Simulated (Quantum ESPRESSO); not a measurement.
# Magnetic state of InNi2SbO6 from several starts, part 2 of 3

Does InNi2SbO6 prefer parallel or opposed moments?

Quantum ESPRESSO 7.5; PBE with U = 6 eV on Ni d (ortho-atomic projectors); plane waves with GBRV 1.5 PBE potentials, no spin-orbit coupling.

So far, integrated |m| (μB): step 2 (run 1, typed as ferro ++) 4.07.

### Step 3. Run 2 (antiferro +−)

pw.in reads:

```
&CONTROL
  calculation = 'scf'
  prefix = 'pwscf'
  outdir = './tmp'
  pseudo_dir = './pseudo'
  disk_io = 'nowf'
  tprnfor = .true.
  tstress = .true.
/
&SYSTEM
  ibrav = 0
  celldm(1) = 8
  nat = 10
  ntyp = 5
  ecutwfc = 40
  ecutrho = 280
  nbnd = 64
  occupations = 'smearing'
  smearing = 'fd'
  degauss = 0.00734986
  nspin = 2
  starting_magnetization(1) = 0
  starting_magnetization(2) = 0.1111
  starting_magnetization(3) = -0.1111
  starting_magnetization(4) = 0
  starting_magnetization(5) = 0
/
&ELECTRONS
  conv_thr = 2d-08
  electron_maxstep = 150
  mixing_beta = 0.3
/
ATOMIC_SPECIES
In    114.8180 in_pbe_v1.4.uspp.F.UPF
Ni1    58.6934 ni_pbe_v1.4.uspp.F.UPF
Ni2    58.6934 ni_pbe_v1.4.uspp.F.UPF
Sb    121.7600 sb_pbe_v1.4.uspp.F.UPF
O      15.9990 o_pbe_v1.2.uspp.F.UPF
CELL_PARAMETERS alat
   0.6243546544384    0.3604713278128    1.1212377622045
  -0.6243546544384    0.3604713278128    1.1212377622045
   0.0000000000000   -0.7209426556257    1.1212377622045
ATOMIC_POSITIONS crystal
In      0.2056830000    0.2056830000    0.2056830000
Ni1     0.9983680000    0.9983680000    0.9983680000
Ni2     0.4931743300    0.4931743300    0.4931743300
Sb      0.6959510000    0.6959510000    0.6959510000
O       0.7864580000    0.0838620000    0.4128670000
O       0.0838620000    0.4128670000    0.7864580000
O       0.4128670000    0.7864580000    0.0838620000
O       0.3021400000    0.8828500000    0.6150450000
O       0.8828500000    0.6150450000    0.3021400000
O       0.6150450000    0.3021400000    0.8828500000
K_POINTS automatic
6 6 6 0 0 0
HUBBARD {ortho-atomic}
U Ni1-3d 6.0000
U Ni2-3d 6.0000
```

Command:

```sh
$ OMP_NUM_THREADS=1 mpirun -n 4 pw.x -nk 4 -in pw.in > pw.out
```

What it wrote:

```text
[banner, memory and clock lines left out]
Program PWSCF v.7.5 starts

     Message from routine setup:
     using ibrav=0 with symmetry is DISCOURAGED, use correct ibrav instead

     bravais-lattice index     =            0
     lattice parameter (alat)  =       8.0000  a.u.
     unit-cell volume          =     775.2129 (a.u.)^3
     number of atoms/cell      =           10
     number of atomic types    =            5
     number of electrons       =       100.00
     number of Kohn-Sham states=           64
     kinetic-energy cutoff     =      40.0000  Ry
     charge density cutoff     =     280.0000  Ry
     scf convergence threshold =      2.0E-08
     mixing beta               =       0.3000
     number of iterations used =            8  plain     mixing
     Exchange-correlation= SLA  PW   PBE  PBE
                           (   1   4   3   4   0   0   0)
     Hubbard projectors: ortho-atomic
     Hubbard parameters of DFT+U (Dudarev formulation) in eV:
     U(Ni1-3d) =  6.0000
     U(Ni2-3d) =  6.0000

     Internal variables: lda_plus_u =T, lda_plus_u_kind = 0

     Internal variables: orbital_resolved =F, hub_pot_fix =F, apply_U = F

     celldm(1)=   8.000000  celldm(2)=   0.000000  celldm(3)=   0.000000
     celldm(4)=   0.000000  celldm(5)=   0.000000  celldm(6)=   0.000000

     crystal axes: (cart. coord. in units of alat)
               a(1) = (   0.624355   0.360471   1.121238 )
               a(2) = (  -0.624355   0.360471   1.121238 )
               a(3) = (   0.000000  -0.720943   1.121238 )

     reciprocal axes: (cart. coord. in units 2 pi/alat)
               b(1) = (  0.800827  0.462358  0.297290 )
               b(2) = ( -0.800827  0.462358  0.297290 )
               b(3) = (  0.000000 -0.924715  0.297290 )

     PseudoPot. # 1 for In read from file:
     in_pbe_v1.4.uspp.F.UPF
     Pseudo is Ultrasoft + core correction, Zval = 13.0

     PseudoPot. # 2 for Ni read from file:
     ni_pbe_v1.4.uspp.F.UPF
     Pseudo is Ultrasoft + core correction, Zval = 18.0

     PseudoPot. # 3 for Ni read from file:
     ni_pbe_v1.4.uspp.F.UPF
     Pseudo is Ultrasoft + core correction, Zval = 18.0

     PseudoPot. # 4 for Sb read from file:
     sb_pbe_v1.4.uspp.F.UPF
     Pseudo is Ultrasoft + core correction, Zval = 15.0

     PseudoPot. # 5 for O  read from file:
     o_pbe_v1.2.uspp.F.UPF
     Pseudo is Ultrasoft + core correction, Zval =  6.0

     atomic species   valence    mass     pseudopotential
     In               13.00   114.81800     In( 1.00)
     Ni1              18.00    58.69340     Ni( 1.00)
     Ni2              18.00    58.69340     Ni( 1.00)
     Sb               15.00   121.76000     Sb( 1.00)
     O                 6.00    15.99900     O ( 1.00)

     Starting magnetic structure
     atomic species   magnetization
     In              0.000
     Ni1             0.111
     Ni2            -0.111
     Sb              0.000
     O               0.000

      3 Sym. Ops. (no inversion) found

   Cartesian axes

     site n.     atom                  positions (alat units)
         1        In     tau(   1) = (  -0.0000000  -0.0000000   0.6918586  )
         2        Ni1    tau(   2) = (  -0.0000000  -0.0000000   3.3582237  )
         3        Ni2    tau(   3) = (  -0.0000000  -0.0000000   1.6588970  )
         4        Sb     tau(   4) = (   0.0000000  -0.0000000   2.3409796  )
         5        O      tau(   5) = (   0.4386691   0.0160720   1.4387577  )
         6        O      tau(   6) = (  -0.2054158  -0.3879346   1.4387577  )
         7        O      tau(   7) = (  -0.2332533   0.3718626   1.4387577  )
         8        O      tau(   8) = (  -0.3625690  -0.0162573   2.0182672  )
         9        O      tau(   9) = (   0.1672053   0.3221226   2.0182672  )
        10        O      tau(  10) = (   0.1953637  -0.3058653   2.0182672  )

     number of k points=    40  Fermi-Dirac smearing, width (Ry)=  0.0073
                       cart. coord. in units 2pi/alat
        k(    1) = (   0.0000000   0.0000000   0.0000000), wk =   0.0046296
        k(    2) = (   0.0000000  -0.1541192   0.0495484), wk =   0.0277778
        k(    3) = (   0.0000000  -0.3082384   0.0990968), wk =   0.0277778
        k(    4) = (   0.0000000   0.4623576  -0.1486452), wk =   0.0138889
        k(    5) = (  -0.1334711  -0.0770596   0.0990968), wk =   0.0277778
        [... 35 further k-points ...]

     Dense  grid:    61349 G-vectors     FFT dimensions: (  60,  60,  60)

     Smooth grid:    26491 G-vectors     FFT dimensions: (  45,  45,  45)

     Check: negative core charge=   -0.000007
     Generating pointlists ...
     new r_m :   0.2073 (alat units)  1.6584 (a.u.) for type    1
     new r_m :   0.1999 (alat units)  1.5992 (a.u.) for type    2
     new r_m :   0.2026 (alat units)  1.6205 (a.u.) for type    3
     new r_m :   0.1953 (alat units)  1.5627 (a.u.) for type    4
     new r_m :   0.1953 (alat units)  1.5627 (a.u.) for type    5

     Initial potential from superposition of free atoms

     starting charge      93.5000, renormalised to     100.0000

     STARTING HUBBARD OCCUPATIONS:

     =================== HUBBARD OCCUPATIONS ===================
     ------------------------ ATOM    2 ------------------------
     Tr[ns(  2)] (up, down, total) =   5.00000  3.00000  8.00000
     Atomic magnetic moment for atom   2 =   2.00000
     [... lines left out ...]
     ------------------------ ATOM    3 ------------------------
     Tr[ns(  3)] (up, down, total) =   3.00000  5.00000  8.00000
     Atomic magnetic moment for atom   3 =  -2.00000
     [... lines left out ...]
     Number of occupied Hubbard levels =   16.0000

     Atomic wfc used for Hubbard projectors are orthogonalized

     Starting wfcs are   68 randomized atomic wfcs

     Self-consistent Calculation

     iteration #  1     ecut=    40.00 Ry     beta= 0.30
     Davidson diagonalization with overlap
     ethr =  1.00E-02,  avg # of iterations =  3.5

     =================== HUBBARD OCCUPATIONS ===================
     ------------------------ ATOM    2 ------------------------
     Tr[ns(  2)] (up, down, total) =   2.63544  0.26418  2.89962
     Atomic magnetic moment for atom   2 =   2.37126
     [... lines left out ...]
     ------------------------ ATOM    3 ------------------------
     Tr[ns(  3)] (up, down, total) =   0.27609  2.97098  3.24707
     Atomic magnetic moment for atom   3 =  -2.69490
     [... lines left out ...]
     Number of occupied Hubbard levels =    6.1467

     total energy              =   -1176.45227269 Ry
     estimated scf accuracy    <      64.64524886 Ry

     total magnetization       =    -0.34 Bohr mag/cell
     absolute magnetization    =     5.71 Bohr mag/cell

     iteration #  2     ecut=    40.00 Ry     beta= 0.30
     Davidson diagonalization with overlap
     ethr =  1.00E-02,  avg # of iterations =  3.0

     total energy              =   -1196.41709742 Ry
     estimated scf accuracy    <      38.83290645 Ry

     total magnetization       =     0.00 Bohr mag/cell
     absolute magnetization    =     0.37 Bohr mag/cell

     [... further iterations left out ...]

     iteration # 23     ecut=    40.00 Ry     beta= 0.30
     Davidson diagonalization with overlap
     ethr =  2.94E-11,  avg # of iterations =  1.0

     total energy              =   -1198.55030776 Ry
     estimated scf accuracy    <       0.00000002 Ry

     total magnetization       =    -0.00 Bohr mag/cell
     absolute magnetization    =     3.83 Bohr mag/cell

     iteration # 24     ecut=    40.00 Ry     beta= 0.30
     Davidson diagonalization with overlap
     ethr =  2.13E-11,  avg # of iterations =  2.0

     Magnetic moment per site  (integrated on atomic sphere of radius R)
     atom   1 (R=0.207)  charge=  9.3123  magn=  0.0010
     atom   2 (R=0.200)  charge= 15.5160  magn=  1.6990
     atom   3 (R=0.203)  charge= 15.5609  magn= -1.7082
     atom   4 (R=0.195)  charge= 10.0948  magn= -0.0011
     atom   5 (R=0.195)  charge=  5.5028  magn=  0.0057
     atom   6 (R=0.195)  charge=  5.5028  magn=  0.0057
     atom   7 (R=0.195)  charge=  5.5028  magn=  0.0057
     atom   8 (R=0.195)  charge=  5.5214  magn= -0.0036
     atom   9 (R=0.195)  charge=  5.5214  magn= -0.0036
     atom  10 (R=0.195)  charge=  5.5214  magn= -0.0036

     End of self-consistent calculation

     =================== HUBBARD OCCUPATIONS ===================
     ------------------------ ATOM    2 ------------------------
     Tr[ns(  2)] (up, down, total) =   4.97607  3.24224  8.21830
     Atomic magnetic moment for atom   2 =   1.73383
     [... lines left out ...]
     ------------------------ ATOM    3 ------------------------
     Tr[ns(  3)] (up, down, total) =   3.23395  4.97719  8.21114
     Atomic magnetic moment for atom   3 =  -1.74323
     [... lines left out ...]
     Number of occupied Hubbard levels =   16.4294

     [... lines left out ...]
     the Fermi energy is    10.5302 ev

!    total energy              =   -1198.55030788 Ry
     estimated scf accuracy    <       0.00000001 Ry
     smearing contrib. (-TS)   =      -0.00000595 Ry
     internal energy E=F+TS    =   -1198.55030193 Ry

     The total energy is F=E-TS. E is the sum of the following terms:
     one-electron contribution =    -672.21730404 Ry
     hartree contribution      =     400.37201813 Ry
     xc contribution           =    -197.23604869 Ry
     ewald contribution        =    -729.59168876 Ry
     Hubbard energy            =       0.12272143 Ry

     total magnetization       =    -0.00 Bohr mag/cell
     absolute magnetization    =     3.83 Bohr mag/cell

     convergence has been achieved in  24 iterations

     Forces acting on atoms (cartesian axes, Ry/au):

     atom    1 type  1   force =    -0.00000000    0.00000000    0.00199915
     atom    2 type  2   force =     0.00000000    0.00000000    0.00185054
     atom    3 type  3   force =     0.00000000   -0.00000000   -0.00130822
     atom    4 type  4   force =     0.00000000   -0.00000000    0.00611715
     atom    5 type  5   force =     0.00098106    0.00178099    0.00192687
     atom    6 type  5   force =     0.00105186   -0.00174011    0.00192687
     atom    7 type  5   force =    -0.00203291   -0.00004088    0.00192687
     atom    8 type  5   force =    -0.00496609    0.00483335   -0.00481308
     atom    9 type  5   force =     0.00666885    0.00188408   -0.00481308
     atom   10 type  5   force =    -0.00170276   -0.00671744   -0.00481308

     Total force =     0.016842     Total SCF correction =     0.000048

     Computing stress (Cartesian axis) and pressure

          total   stress  (Ry/bohr**3)                   (kbar)     P=        3.77
   0.00003150  -0.00000000   0.00000000            4.63       -0.00        0.00
   0.00000000   0.00003150   0.00000000            0.00        4.63        0.00
  -0.00000000   0.00000000   0.00001391           -0.00        0.00        2.05
```

Run time: 4.3 min. Hardware: 4 MPI ranks of Arm Neoverse V2, shared host; peak memory 1 GiB; 17 min of CPU time.

Spin moment in the atom's sphere by atom:

```
atom  spin moment in the atom's sphere (μB)
 In1                                   0.00
 Ni2                                   1.70
 Ni3                                  -1.71
 Sb4                                   0.00
  O5                                   0.01
  O6                                   0.01
  O7                                   0.01
  O8                                   0.00
  O9                                   0.00
 O10                                   0.00
```

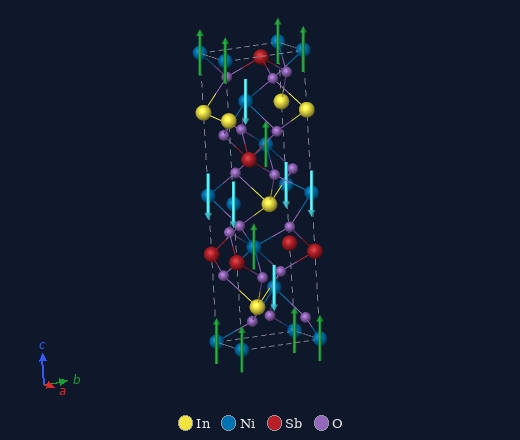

Spin moment in the atom's sphere as arrows, the longest 1.71 μB. Up and down stand for the sign. Arrows give size and sign along the axis of quantisation, drawn up and down the page. The two directions have two colours. Bonds to atoms that aren't drawn are left out. Some periodic images of atoms are drawn too.

Numbers from this step:

```
smearing term TS : 8.10e-5 eV
pressure         : 0.3771 GPa
net moment       : 0 μB
integrated |m|   : 3.835 μB
final state      : antiferromagnetic
```

### Step 4. Run 3, typed as antiferro q=(0,1/2,1/2) +−−+

This order needs a doubled cell of 20 atoms. The wavevector q is in fractions of the reciprocal vectors of the crystal's primitive cell, as the cells of these inputs are built from it; moments change sign between cells as cos(2π q·R).

pw.in reads:

```
&CONTROL
  calculation = 'scf'
  prefix = 'pwscf'
  outdir = './tmp'
  pseudo_dir = './pseudo'
  disk_io = 'nowf'
  tprnfor = .true.
  tstress = .true.
/
&SYSTEM
  ibrav = 0
  celldm(1) = 8
  nat = 20
  ntyp = 5
  ecutwfc = 40
  ecutrho = 280
  nbnd = 125
  occupations = 'smearing'
  smearing = 'fd'
  degauss = 0.00734986
  nspin = 2
  starting_magnetization(1) = 0
  starting_magnetization(2) = 0.1111
  starting_magnetization(3) = -0.1111
  starting_magnetization(4) = 0
  starting_magnetization(5) = 0
/
&ELECTRONS
  conv_thr = 4d-08
  electron_maxstep = 150
  mixing_beta = 0.3
/
ATOMIC_SPECIES
In    114.8180 in_pbe_v1.4.uspp.F.UPF
Ni1    58.6934 ni_pbe_v1.4.uspp.F.UPF
Ni2    58.6934 ni_pbe_v1.4.uspp.F.UPF
Sb    121.7600 sb_pbe_v1.4.uspp.F.UPF
O      15.9990 o_pbe_v1.2.uspp.F.UPF
CELL_PARAMETERS alat
   0.6243546544384    0.3604713278128    1.1212377622045
  -1.2487093088767    0.7209426556257    2.2424755244090
  -0.6243546544384   -0.3604713278128    2.2424755244090
ATOMIC_POSITIONS crystal
In      0.2056830000    0.0000000000    0.2056830000
In      0.2056830000    0.5000000000    0.2056830000
Ni1     0.9983680000    0.0000000000    0.9983680000
Ni2     0.9983680000    0.5000000000    0.9983680000
Ni2     0.4931743300    0.0000000000    0.4931743300
Ni1     0.4931743300    0.5000000000    0.4931743300
Sb      0.6959510000    0.0000000000    0.6959510000
Sb      0.6959510000    0.5000000000    0.6959510000
O       0.7864580000    0.8354975000    0.4128670000
O       0.7864580000    0.3354975000    0.4128670000
O       0.0838620000    0.8132045000    0.7864580000
O       0.0838620000    0.3132045000    0.7864580000
O       0.4128670000    0.3512980000    0.0838620000
O       0.4128670000    0.8512980000    0.0838620000
O       0.3021400000    0.1339025000    0.6150450000
O       0.3021400000    0.6339025000    0.6150450000
O       0.8828500000    0.1564525000    0.3021400000
O       0.8828500000    0.6564525000    0.3021400000
O       0.6150450000    0.7096450000    0.8828500000
O       0.6150450000    0.2096450000    0.8828500000
K_POINTS automatic
6 3 6 0 0 0
HUBBARD {ortho-atomic}
U Ni1-3d 6.0000
U Ni2-3d 6.0000
```

What it wrote:

```text
     [... lines left out ...]
Program PWSCF v.7.5 starts
     [... lines left out ...]
     number of atoms/cell      =           20
     [... lines left out ...]
     number of electrons       =       200.00
     number of Kohn-Sham states=          125
     kinetic-energy cutoff     =      40.0000  Ry
     charge density cutoff     =     280.0000  Ry
     scf convergence threshold =      4.0E-08
     [... lines left out ...]
     No symmetry found
     [... lines left out ...]
     number of k points=    56  Fermi-Dirac smearing, width (Ry)=  0.0073
     [... lines left out ...]
     iteration # 26     ecut=    40.00 Ry     beta= 0.30
     [... lines left out ...]
     Magnetic moment per site  (integrated on atomic sphere of radius R)
     atom   1 (R=0.207)  charge=  9.3124  magn= -0.0003
     atom   2 (R=0.207)  charge=  9.3124  magn=  0.0003
     atom   3 (R=0.200)  charge= 15.5138  magn=  1.7099
     atom   4 (R=0.200)  charge= 15.5138  magn= -1.7099
     atom   5 (R=0.200)  charge= 15.4998  magn= -1.7131
     atom   6 (R=0.200)  charge= 15.4998  magn=  1.7131
     atom   7 (R=0.195)  charge= 10.0944  magn=  0.0008
     atom   8 (R=0.195)  charge= 10.0944  magn= -0.0008
     atom   9 (R=0.195)  charge=  5.5028  magn=  0.0078
     atom  10 (R=0.195)  charge=  5.5028  magn= -0.0078
     atom  11 (R=0.195)  charge=  5.5035  magn= -0.0610
     atom  12 (R=0.195)  charge=  5.5035  magn=  0.0610
     atom  13 (R=0.195)  charge=  5.5031  magn= -0.0589
     atom  14 (R=0.195)  charge=  5.5031  magn=  0.0589
     atom  15 (R=0.195)  charge=  5.5219  magn= -0.0046
     atom  16 (R=0.195)  charge=  5.5219  magn=  0.0046
     atom  17 (R=0.195)  charge=  5.5225  magn= -0.0641
     atom  18 (R=0.195)  charge=  5.5225  magn=  0.0641
     atom  19 (R=0.195)  charge=  5.5224  magn= -0.0712
     atom  20 (R=0.195)  charge=  5.5224  magn=  0.0712
     [... lines left out ...]
     Tr[ns(  3)] (up, down, total) =   4.97802  3.23575  8.21377
     [... lines left out ...]
     Tr[ns(  4)] (up, down, total) =   3.23575  4.97802  8.21377
     [... lines left out ...]
     Tr[ns(  5)] (up, down, total) =   3.22733  4.97864  8.20598
     [... lines left out ...]
     Tr[ns(  6)] (up, down, total) =   4.97864  3.22734  8.20598
     [... lines left out ...]
     the Fermi energy is    10.6065 ev
!    total energy              =   -2397.09677832 Ry
     estimated scf accuracy    <       0.00000002 Ry
     smearing contrib. (-TS)   =      -0.00002145 Ry
     [... lines left out ...]
     total magnetization       =     0.00 Bohr mag/cell
     absolute magnetization    =     7.94 Bohr mag/cell
     convergence has been achieved in  26 iterations
     [... lines left out ...]
     Total force =     0.024897     Total SCF correction =     0.000168
     [... lines left out ...]
```

The job ended after 43 min (4 MPI ranks; peak memory 3 GiB).

The run was cut off at the time limit after its SCF loop had closed; no result of it is taken.

[end of part 2 of 3]

[Logs and program files are shortened in this print: banners, set-up blocks, solver, clock and traceback lines can be left out without a mark of their own.]

[Logs are printed without paths, hosts, clocks, repeated set-up lines and the standing remarks that a program may print on its own settings, such as how far it seeks lower states.]

[Hosts, paths, dates, database ids (printed as entryN), source tags and the programs' standing remarks are cut or masked in the printed files.]

[Where a cell is said to come from a database of computed structures, the database is the Materials Project.]
